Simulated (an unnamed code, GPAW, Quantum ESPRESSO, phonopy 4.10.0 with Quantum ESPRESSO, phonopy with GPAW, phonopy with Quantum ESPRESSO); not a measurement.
**HfPbO3 (Pm-3m): zone-centre modes from displaced atoms**

Is this structure of HfPbO3 (Pm-3m) stable at the zone centre, and do the programs agree?

Calculated with Quantum ESPRESSO 7.5; DFT LDA, scalar-relativistic, plane waves, JTH PAW pseudopotentials (first level).

## 1. The structure

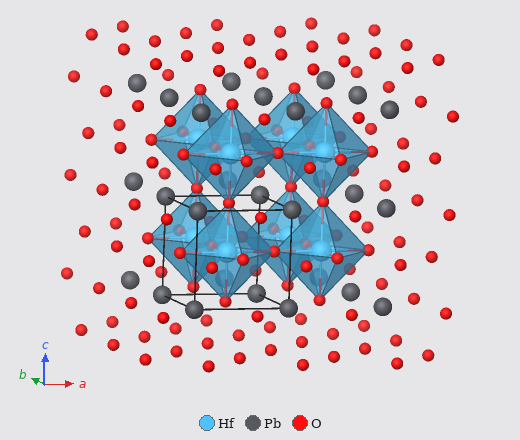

Start, viewed slightly off an axis; hafnium blue, lead dark grey, oxygen red. 2×2×2 cells are drawn. Some periodic images of atoms are drawn too.

## 2. A first look

A cheap run with smearing and empty bands tells whether the crystal has a gap, which sets the smearing width and the k meshes later on.

This step: DFT LDA, scalar-relativistic, plane waves, PAW; PAW set soft_1 (unnamed code).

Contents of input.yaml:

```yaml
crystal:
  lattice:
    - [4.155481, 0.0, 0.0]
    - [0.0, 4.155481, 0.0]
    - [0.0, 0.0, 4.155481]
  atoms:
    - { symbol: Hf, position: [0.5, 0.5, 0.5] }
    - { symbol: Pb, position: [0.0, 0.0, 0.0] }
    - { symbol: O, position: [0.0, 0.5, 0.5] }
    - { symbol: O, position: [0.5, 0.0, 0.5] }
    - { symbol: O, position: [0.5, 0.5, 0.0] }
kpoints:
  mp_grid: { grid: [4, 4, 4] }
hamiltonian:
  xc: lda
  pseudopotentials: { kind: paw, paw: { folder: soft_1 }, xc_functional: pbe }
scf:
  occupations: { method: gaussian, width: 0.1 }
output:
  forces: true
  stress: true
  eigenvalues: true
```

Command:

```bash
dft run input.yaml --threads 4 --pin off --max-ram 9216MiB --backend cpu --events-out ev --progress --plain --runs-dir out
```

Numbers of over 12 decimals in the logs are rounded to 6 here.

The program printed:

```text
Engine: dft, x86_64-unknown-linux-gnu
Pseudopotentials: kind: paw
Pseudopotential: Hf, paw, valence charge 26, recommended cutoff 420 eV (normal), soft_1/Hf.paw
Pseudopotential: Pb, paw, valence charge 14, recommended cutoff 420 eV (normal), soft_1/Pb.paw
Pseudopotential: O, paw, valence charge 6, recommended cutoff 420 eV (normal), soft_1/O.paw
Functional definition: SPW92
  exchange = slater_x
  correlation = pw_c
Crystal: 5 atoms, lattice volume = 71.757 Å³
Basis set: ecut = 420 eV, 1365 PW (Γ)
Bands: 35, of which v1, the nominal top of the filled ones, is band 29 counted from 1 (28 counted from 0)
Symmetry: 48 space group operations
Space group: Pm-3m (ITA 221), of the structure as read, at distance tolerance 4.2e-5 Å
k-points: 10 of 64
Non-local potential: Hf, projectors of the file, l = 0: 3, l = 1: 2, l = 2: 2, l = 3: 3
Non-local potential: Pb, projectors of the file, l = 0: 2, l = 1: 2, l = 2: 2, l = 3: 1
[...]
Σ components = -28752.423301   (vs F -28752.423301, Δ=0.00e0)
--- Forces (eV/Å), atoms counted from 1 ---
  atom   1  Hf     0.00000000     0.00000000     0.00000000
  atom   2  Pb    -0.00000000     0.00000000     0.00000000
  atom   3  O      0.00000000     0.00000000    -0.00000000
  atom   4  O      0.00000000    -0.00000000    -0.00000000
  atom   5  O      0.00000000    -0.00000000     0.00000000
  max |Σ_I F_I| component: 1.58e-28 eV/Å
--- Stress (GPa, compression-positive) ---
       -8.824625      -0.000000       0.000000
        0.000000      -8.824625       0.000000
        0.000000      -0.000000      -8.824625
  P = ⅓ Tr σ = -8.8246 GPa (-88.246 kbar)
--- Band table (eV; the first three rows and the last of 10) ---
  k-point 0: bands = [... 25 lower, 9.3891, 9.9530, 9.9530, 9.9530, 14.4153, 14.4153, 14.4153, 16.6822]
  k-point 1: bands = [... 25 lower, 9.2646, 9.3558, 9.8916, 9.8916, 14.4422, 14.4667, 15.2866, 15.2866]
  k-point 2: bands = [... 25 lower, 9.1477, 9.9198, 9.9198, 10.2768, 12.6376, 14.4696, 15.4340, 15.4340]
  k-point 9: bands = [... 25 lower, 6.4981, 10.3172, 10.3172, 10.3172, 15.9600, 15.9600, 15.9600, 18.1878]
[key lines of the parts left out:]
SCF converged after 10 iterations
Free energy (F): -28752.423301 eV
Fermi energy:    11.489938 eV
```

Run time: 2.4 s. Hardware: 4 threads of Intel Xeon at 2.50GHz (Skylake/Cascade Lake), shared host; peak memory 0.38 GiB.

Numbers from this step:

| Item | Value |
| --- | --- |
| pressure | -8.825 GPa |
| gap on the k-mesh | 2.296 eV |
| volume per atom | 14.35 Å³ |

A gap of 2.3 eV opens on this mesh, so the crystal is taken as an insulator; the start stands at -8.8 GPa.

## 3. The level's own cell, Quantum ESPRESSO LDA

A level has its own equilibrium cell, which is sought here; levels that aren't relaxed below take the first one's cell. Plane waves with JTH PAW potentials: the basis doesn't move with the atoms and converges with the cutoff.

This step: DFT LDA, scalar-relativistic, plane waves, JTH PAW pseudopotentials (Quantum ESPRESSO 7.5).

Contents of relax.py:

```python
import os
import numpy as np
from ase.io import read, write
from ase.calculators.espresso import Espresso, EspressoProfile
from ase.constraints import FixSymmetry
from ase.optimize import BFGS
from ase.filters import FrechetCellFilter

def calculator(label):
    return Espresso(profile=EspressoProfile(command='mpirun -n 4 pw.x -nk 4', pseudo_dir=os.path.abspath('pseudo')), directory=label,
                    pseudopotentials={'Hf': 'Hf.upf', 'Pb': 'Pb.upf', 'O': 'O.upf'}, kpts=(6, 6, 6),
                    input_data=dict(ecutwfc=68.0, ecutrho=340.0, occupations='smearing', smearing='gaussian', degauss=0.002, conv_thr=1e-10,
                                    mixing_beta=0.7, electron_maxstep=200, tprnfor=True, tstress=True))

atoms = read('POSCAR')
atoms.set_constraint(FixSymmetry(atoms, symprec=1e-3))
atoms.calc = calculator('relax')
opt = BFGS(FrechetCellFilter(atoms), trajectory='relax.traj')
if not opt.run(fmax=0.002, steps=80):
    raise RuntimeError('relaxation not converged')
print('cell', atoms.cell.cellpar().round(4), 'volume per atom', round(atoms.get_volume() / len(atoms), 4))
```

Contents of POSCAR:

```
Hf Pb O 
 1.0000000000000000
     4.1554810000000000    0.0000000000000000    0.0000000000000000
     0.0000000000000000    4.1554810000000000    0.0000000000000000
     0.0000000000000000    0.0000000000000000    4.1554810000000000
 Hf  Pb  O  
   1   1   3
Direct
  0.5000000000000000  0.5000000000000000  0.5000000000000000
  0.0000000000000000  0.0000000000000000  0.0000000000000000
  0.0000000000000000  0.5000000000000000  0.5000000000000000
  0.5000000000000000  0.0000000000000000  0.5000000000000000
  0.5000000000000000  0.5000000000000000  0.0000000000000000
```

Command:

```bash
python relax.py
```

The program printed:

```text
[clock times left out]
Step          Energy          fmax
BFGS:    0   -22438.185873        0.912733
BFGS:    1   -22438.218650        0.801354
BFGS:    2   -22438.319622        0.067465
BFGS:    3   -22438.320737        0.004369
BFGS:    4   -22438.320637        0.000112
cell [ 4.0732  4.0732  4.0732 90.     90.     90.    ] volume per atom 13.5155
```

Relaxation path:

| step | energy less that of the first step (eV) | volume (Å³) |
| --- | --- | --- |
| 1 | 0.0000 | 71.76 |
| 2 | -0.0328 | 71.20 |
| 3 | -0.1337 | 67.30 |
| 4 | -0.1349 | 67.60 |
| 5 | -0.1348 | 67.58 |

| conventional cell, symmetrised | before | after | change |
| --- | --- | --- | --- |
| a (Å) | 4.155 | 4.073 | -2.0 % |
| b (Å) | 4.155 | 4.073 | -2.0 % |
| c (Å) | 4.155 | 4.073 | -2.0 % |
| volume (Å³/atom) | 14.35 | 13.52 | -5.8 % |

The relaxed structure:

```cif
data_structure
_symmetry_space_group_name_H-M 'P 1'
_symmetry_Int_Tables_number 1
_cell_length_a 4.0732
_cell_length_b 4.0732
_cell_length_c 4.0732
_cell_angle_alpha 90.000
_cell_angle_beta 90.000
_cell_angle_gamma 90.000
_cell_volume 67.58
loop_
_atom_site_label
_atom_site_type_symbol
_atom_site_fract_x
_atom_site_fract_y
_atom_site_fract_z
_atom_site_occupancy
Hf1 Hf 0.50000 0.50000 0.50000 1
Pb2 Pb 0.00000 0.00000 0.00000 1
O3 O 0.00000 0.50000 0.50000 1
O4 O 0.50000 0.00000 0.50000 1
O5 O 0.50000 0.50000 0.00000 1
```

Worked out from the results:

```yaml
volume_per_atom: 13.52 Å³
```

The cutoff is raised for this step, since the stress converges more slowly than the forces and a low one would shrink the cell.

## 4. Displaced cells, Quantum ESPRESSO LDA (own cell)

At the zone centre all cells move alike, so single atoms of the unit cell are moved, by 0.01 Å along the few directions that symmetry leaves unlike.

Contents of forces.py:

```python
import os
import numpy as np
from ase.io import read, write
from ase.calculators.espresso import Espresso, EspressoProfile
from glob import glob

def calculator(label):
    return Espresso(profile=EspressoProfile(command='mpirun -n 4 pw.x -nk 4', pseudo_dir=os.path.abspath('pseudo')), directory=label,
                    pseudopotentials={'Hf': 'Hf.upf', 'Pb': 'Pb.upf', 'O': 'O.upf'}, kpts=(6, 6, 6),
                    input_data=dict(ecutwfc=50.0, ecutrho=250.0, occupations='smearing', smearing='gaussian', degauss=0.002, conv_thr=1e-10,
                                    mixing_beta=0.7, electron_maxstep=200, tprnfor=True, tstress=False))

forces = []
for name in sorted(glob('POSCAR-*')):
    atoms = read(name, format='vasp')
    atoms.calc = calculator(name.replace('POSCAR', 'disp'))
    forces.append(atoms.get_forces())
    print(name, 'energy', round(atoms.get_potential_energy(), 6), 'eV  largest force', round(float(abs(forces[-1]).max()), 5), 'eV/A', flush=True)
np.save('forces.npy', np.array(forces))
```

Contents of POSCAR:

```
Hf Pb O 
 1.0000000000000000
     4.0731880000000009    0.0000000000000000    0.0000000000000000
     0.0000000000000000    4.0731880000000009    0.0000000000000000
     0.0000000000000000    0.0000000000000000    4.0731880000000009
 Hf  Pb  O  
   1   1   3
Direct
  0.5000000000000000  0.5000000000000000  0.5000000000000000
  0.0000000000000000  0.0000000000000000  0.0000000000000000
  0.0000000000000000  0.5000000000000000  0.5000000000000000
  0.5000000000000000  0.0000000000000000  0.5000000000000000
  0.5000000000000000  0.5000000000000000  0.0000000000000000
```

Contents of displace.py:

```python
import phonopy
from phonopy.interface.calculator import read_crystal_structure, write_supercells_with_displacements

cell, info = read_crystal_structure('POSCAR', interface_mode='vasp')
ph = phonopy.Phonopy(cell, supercell_matrix=[1, 1, 1], primitive_matrix='P')
ph.generate_displacements(distance=0.01)
write_supercells_with_displacements('vasp', ph.supercell, ph.supercells_with_displacements)
ph.save('phonopy_disp.yaml')
print(len(ph.supercells_with_displacements), 'displaced supercells of', len(ph.supercell), 'atoms')
```

Command:

```bash
python displace.py
python forces.py
```

The program printed:

```text
POSCAR-001 energy -22438.223138 eV  largest force 0.13367 eV/A
POSCAR-002 energy -22438.22383 eV  largest force 0.02664 eV/A
POSCAR-003 energy -22438.223288 eV  largest force 0.14011 eV/A
```

The largest force components lie between 0.027 and 0.14 eV/Å. The forces are taken at 50 Ry, well under the cutoff of the relaxation, so they carry a larger basis error.

## 5. From forces to phonons, Quantum ESPRESSO LDA (own cell)

Forces over shifts give the constants, symmetry fills in the rest, and the drift of the forces is removed so that the acoustic modes vanish at Γ.

Contents of phonons.py:

```python
import numpy as np
import phonopy

ph = phonopy.load('phonopy_disp.yaml', produce_fc=False, is_nac=False)
f = np.load('forces.npy')
ph.forces = f - f.mean(axis=1, keepdims=True)
ph.produce_force_constants()
ph.symmetrize_force_constants()
ph.run_qpoints([[0, 0, 0]])
print('THz', np.round(ph.qpoints.frequencies[0], 3))
ph.set_irreps([0, 0, 0], degeneracy_tolerance=0.05)
ph.show_irreps()
```

Command:

```bash
python phonons.py
```

The program printed:

```text
THz [-3.661 -3.661 -3.661 -0.     0.     0.     3.109  3.109  3.109  4.399
  4.399  4.399 18.226 18.226 18.226]

-------------------------------
  Irreducible representations
-------------------------------
q-point: [0. 0. 0.]
Point group: m-3m
Point group at q-point: m-3m

Original rotation matrices:

     1         2         3         4         5         6
 --------  --------  --------  --------  --------  --------
  1  0  0  -1  0  0   0 -1  0   0  1  0  -1  0  0   1  0  0
  0  1  0   0 -1  0   1  0  0  -1  0  0   0 -1  0   0  1  0
  0  0  1   0  0 -1   0  0  1   0  0 -1   0  0  1   0  0 -1

     7         8         9        10        11        12
 --------  --------  --------  --------  --------  --------
  0  1  0   0 -1  0   1  0  0  -1  0  0   0 -1  0   0  1  0
 -1  0  0   1  0  0   0 -1  0   0  1  0  -1  0  0   1  0  0
  0  0  1   0  0 -1   0  0 -1   0  0  1   0  0 -1   0  0  1

    13        14        15        16        17        18
 --------  --------  --------  --------  --------  --------
 -1  0  0   1  0  0   0  1  0   0 -1  0   0  0  1   0  0 -1
  0  1  0   0 -1  0   1  0  0  -1  0  0   1  0  0  -1  0  0
  0  0 -1   0  0  1   0  0 -1   0  0  1   0  1  0   0 -1  0

    19        20        21        22        23        24
 --------  --------  --------  --------  --------  --------
  0  0  1   0  0 -1   0  0  1   0  0 -1   0  0  1   0  0 -1
  0 -1  0   0  1  0  -1  0  0   1  0  0   0  1  0   0 -1  0
  1  0  0  -1  0  0   0 -1  0   0  1  0  -1  0  0   1  0  0

    25        26        27        28        29        30
 --------  --------  --------  --------  --------  --------
  0  0 -1   0  0  1   0  0 -1   0  0  1   0  0 -1   0  0  1
  1  0  0  -1  0  0   0 -1  0   0  1  0  -1  0  0   1  0  0
  0 -1  0   0  1  0  -1  0  0   1  0  0   0  1  0   0 -1  0

    31        32        33        34        35        36
 --------  --------  --------  --------  --------  --------
  0  0 -1   0  0  1   0  1  0   0 -1  0   1  0  0  -1  0  0
[...]
37        38        39        40        41        42
 --------  --------  --------  --------  --------  --------
[...]
43        44        45        46        47        48
 --------  --------  --------  --------  --------  --------
[...]
Transformation matrix:

 1.000  0.000  0.000
 0.000  1.000  0.000
 0.000  0.000  1.000

Rotation matrices after transformation matrix:

     E         i        C4        S4       C4^2       sgh
 --------  --------  --------  --------  --------  --------
[...]
C4        S4       C4^2       sgh       C2        sgd
 --------  --------  --------  --------  --------  --------
[...]
C4^2       sgh       C2        sgd       C3        S6
 --------  --------  --------  --------  --------  --------
[...]
C2        sgd       C3        S6        C4        S4
 --------  --------  --------  --------  --------  --------
[...]
C3        S6        C2        sgd       C3        S6
 --------  --------  --------  --------  --------  --------
[...]
C4        S4        C3        S6        C4        S4
 --------  --------  --------  --------  --------  --------
[...]
0  1  0   0 -1  0   0  0  1   0  0 -1   0  0  1   0  0 -1
  1  0  0  -1  0  0   1  0  0  -1  0  0   0 -1  0   0  1  0

    C3        S6        C2        sgd       C3        S6
 --------  --------  --------  --------  --------  --------
  0 -1  0   0  1  0  -1  0  0   1  0  0   0 -1  0   0  1  0
  0  0  1   0  0 -1   0  0  1   0  0 -1   0  0 -1   0  0  1
 -1  0  0   1  0  0   0  1  0   0 -1  0   1  0  0  -1  0  0

    C2        sgd       C3        S6        C4        S4
 --------  --------  --------  --------  --------  --------
 -1  0  0   1  0  0   0  1  0   0 -1  0   1  0  0  -1  0  0
  0  0 -1   0  0  1   0  0 -1   0  0  1   0  0 -1   0  0  1
  0 -1  0   0  1  0  -1  0  0   1  0  0   0  1  0   0 -1  0

Character table:

  1 (  -3.661): T1u
    ( 3,   0.0) ( 3, 180.0) ( 1,   0.0) ( 1, 180.0) ( 1, 180.0) ( 1,   0.0)
    ( 1,   0.0) ( 1, 180.0) ( 1, 180.0) ( 1,   0.0) ( 1, 180.0) ( 1,   0.0)
    ( 1, 180.0) ( 1,   0.0) ( 1, 180.0) ( 1,   0.0) ( 0,   0.0) ( 0,   0.0)
    ( 1, 180.0) ( 1,   0.0) ( 0,   0.0) ( 0,   0.0) ( 1,   0.0) ( 1, 180.0)
    ( 0,   0.0) ( 0,   0.0) ( 1, 180.0) ( 1,   0.0) ( 0,   0.0) ( 0,   0.0)
    ( 1,   0.0) ( 1, 180.0) ( 0,   0.0) ( 0,   0.0) ( 1,   0.0) ( 1, 180.0)
    ( 0,   0.0) ( 0,   0.0) ( 1, 180.0) ( 1,   0.0) ( 0,   0.0) ( 0,   0.0)
    ( 1, 180.0) ( 1,   0.0) ( 0,   0.0) ( 0,   0.0) ( 1,   0.0) ( 1, 180.0)

  4 (   0.000): T1u
    ( 3,   0.0) ( 3, 180.0) ( 1,   0.0) ( 1, 180.0) ( 1, 180.0) ( 1,   0.0)
    ( 1,   0.0) ( 1, 180.0) ( 1, 180.0) ( 1,   0.0) ( 1, 180.0) ( 1,   0.0)
    ( 1, 180.0) ( 1,   0.0) ( 1, 180.0) ( 1,   0.0) ( 0,   0.0) ( 0,   0.0)
    ( 1, 180.0) ( 1,   0.0) ( 0,   0.0) ( 0,   0.0) ( 1,   0.0) ( 1, 180.0)
    ( 0,   0.0) ( 0,   0.0) ( 1, 180.0) ( 1,   0.0) ( 0,   0.0) ( 0,   0.0)
    ( 1,   0.0) ( 1, 180.0) ( 0,   0.0) ( 0,   0.0) ( 1,   0.0) ( 1, 180.0)
    ( 0,   0.0) ( 0,   0.0) ( 1, 180.0) ( 1,   0.0) ( 0,   0.0) ( 0,   0.0)
    ( 1, 180.0) ( 1,   0.0) ( 0,   0.0) ( 0,   0.0) ( 1,   0.0) ( 1, 180.0)

  7 (   3.109): T2u
[...]
10 (   4.399): T1u
[...]
13 (  18.226): T1u
    ( 3,   0.0) ( 3, 180.0) ( 1,   0.0) ( 1, 180.0) ( 1, 180.0) ( 1,   0.0)
    ( 1,   0.0) ( 1, 180.0) ( 1, 180.0) ( 1,   0.0) ( 1, 180.0) ( 1,   0.0)
    ( 1, 180.0) ( 1,   0.0) ( 1, 180.0) ( 1,   0.0) ( 0,   0.0) ( 0,   0.0)
    ( 1, 180.0) ( 1,   0.0) ( 0,   0.0) ( 0,   0.0) ( 1,   0.0) ( 1, 180.0)
    ( 0,   0.0) ( 0,   0.0) ( 1, 180.0) ( 1,   0.0) ( 0,   0.0) ( 0,   0.0)
    ( 1,   0.0) ( 1, 180.0) ( 0,   0.0) ( 0,   0.0) ( 1,   0.0) ( 1, 180.0)
    ( 0,   0.0) ( 0,   0.0) ( 1, 180.0) ( 1,   0.0) ( 0,   0.0) ( 0,   0.0)
    ( 1, 180.0) ( 1,   0.0) ( 0,   0.0) ( 0,   0.0) ( 1,   0.0) ( 1, 180.0)
```

Worked out from the results:

```yaml
highest_optical_zone_centre_mode_no_lo_to_term: 608.0 cm⁻¹
lowest_optical_zone_centre_mode: -122.1 cm⁻¹
```

No LO-TO term; unit eigenvectors of the mass-weighted matrix. The modes at Γ (shares of kinetic energy by element, %) (negative means imaginary):

| mode | frequency (cm⁻¹) | symmetry | Hf % | Pb % | O % |
| --- | --- | --- | --- | --- | --- |
| 1 | -122.1 | T1u | 5 | 33 | 62 |
| 2 | -122.1 | T1u | 5 | 33 | 62 |
| 3 | -122.1 | T1u | 5 | 33 | 62 |
| 4 | 0.0 | T1u | 41 | 48 | 11 |
| 5 | 0.0 | T1u | 41 | 48 | 11 |
| 6 | 0.0 | T1u | 41 | 48 | 11 |
| 7 | 103.7 | T2u | 0 | 0 | 100 |
| 8 | 103.7 | T2u | 0 | 0 | 100 |
| 9 | 103.7 | T2u | 0 | 0 | 100 |
| 10 | 146.7 | T1u | 51 | 19 | 30 |
| 11 | 146.7 | T1u | 51 | 19 | 30 |
| 12 | 146.7 | T1u | 51 | 19 | 30 |
| 13 | 608.0 | T1u | 3 | 0 | 97 |
| 14 | 608.0 | T1u | 3 | 0 | 97 |
| 15 | 608.0 | T1u | 3 | 0 | 97 |

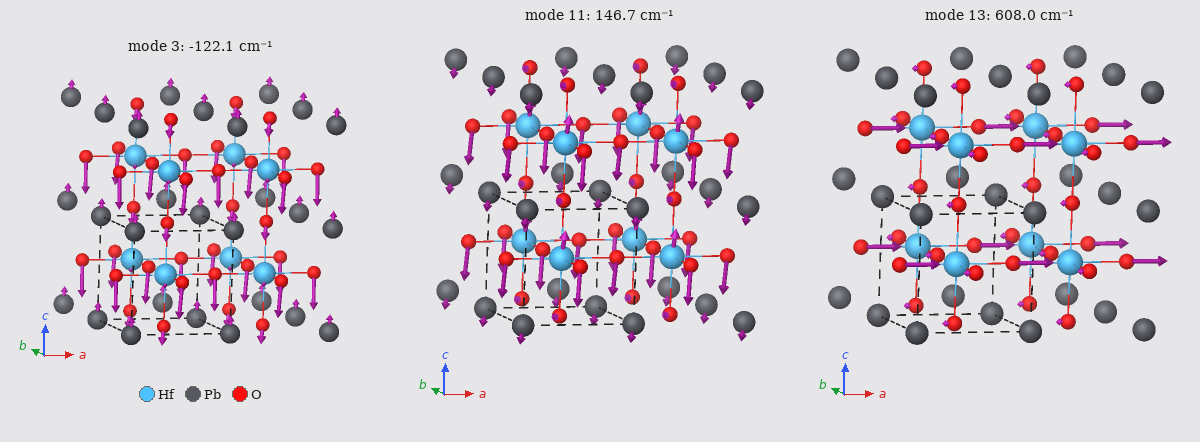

Displacement patterns of modes 3, 11 and 13 at Γ; arrows are exaggerated. 2×2×2 cells are drawn. Some periodic images of atoms are drawn too.

The lowest optical mode at Γ is imaginary, 122i cm⁻¹.

## 6. Relaxing the cell, GPAW LDA

A level has its own equilibrium cell, which is sought here; levels that aren't relaxed below take the first one's cell. Plane waves don't move with the atoms and converge with the cutoff; the PAW setups add fixed atomic parts.

This step: DFT LDA, scalar-relativistic, plane waves, GPAW PAW setups (GPAW 26.7.0).

Contents of relax.py:

```python
import os
import numpy as np
from ase.io import read, write
from gpaw import GPAW, PW, FermiDirac
from ase.constraints import FixSymmetry
from ase.optimize import BFGS
from ase.filters import FrechetCellFilter

def calculator(label):
    return GPAW(mode=PW(850), xc='LDA', kpts={'size': (6, 6, 6), 'gamma': True}, occupations=FermiDirac(0.01),
                convergence={'forces': 1e-4, 'density': 1e-7}, maxiter=200, txt=label + '.txt')

atoms = read('POSCAR')
atoms.set_constraint(FixSymmetry(atoms, symprec=1e-3))
atoms.calc = calculator('relax')
opt = BFGS(FrechetCellFilter(atoms), trajectory='relax.traj')
if not opt.run(fmax=0.002, steps=80):
    raise RuntimeError('relaxation not converged')
print('cell', atoms.cell.cellpar().round(4), 'volume per atom', round(atoms.get_volume() / len(atoms), 4))
```

POSCAR is that of step 4.

Command:

```bash
mpirun -n 4 gpaw python relax.py
```

The program printed:

```text
[clock times left out]
Step          Energy          fmax
BFGS:    0      -43.526135        0.119708
BFGS:    1      -43.526726        0.102639
BFGS:    2      -43.528429        0.000863
cell [ 4.083  4.083  4.083 90.    90.    90.   ] volume per atom 13.6131
cell [ 4.083  4.083  4.083 90.    90.    90.   ] volume per atom 13.6131
cell [ 4.083  4.083  4.083 90.    90.    90.   ] volume per atom 13.6131
cell [ 4.083  4.083  4.083 90.    90.    90.   ] volume per atom 13.6131
```

Relaxation path:

| step | energy less that of the first step (eV) | volume (Å³) |
| --- | --- | --- |
| 1 | 0.0000 | 67.58 |
| 2 | -0.0006 | 67.65 |
| 3 | -0.0023 | 68.07 |

| conventional cell, symmetrised | before | after | change |
| --- | --- | --- | --- |
| a (Å) | 4.073 | 4.083 | +0.2 % |
| b (Å) | 4.073 | 4.083 | +0.2 % |
| c (Å) | 4.073 | 4.083 | +0.2 % |
| volume (Å³/atom) | 13.52 | 13.61 | +0.7 % |

The relaxed structure:

```
Hf Pb O
1.0
     4.08297    0.00000    0.00000
     0.00000    4.08297    0.00000
     0.00000    0.00000    4.08297
Hf Pb O
1 1 3
Cartesian
  2.0415 2.0415 2.0415
  0.0000 0.0000 0.0000
  0.0000 2.0415 2.0415
  2.0415 0.0000 2.0415
  2.0415 2.0415 0.0000
```

Worked out from the results:

- volume per atom: 13.61 Å³

Its volume is 0.7 % above that of the first level. The cutoff is raised for this step, since the stress converges more slowly than the forces and a low one would shrink the cell.

(Part 1 of 2 ends here.)

[Host names and launcher messages were left out of these logs when they were recorded.]

[Logs are printed without paths, hosts, clocks, repeated set-up lines and the standing remarks that a program may print on its own settings, such as how far it seeks lower states.]

[Hosts, paths, dates, database ids (printed as entryN), source tags and the programs' standing remarks are cut or masked in the printed files.]
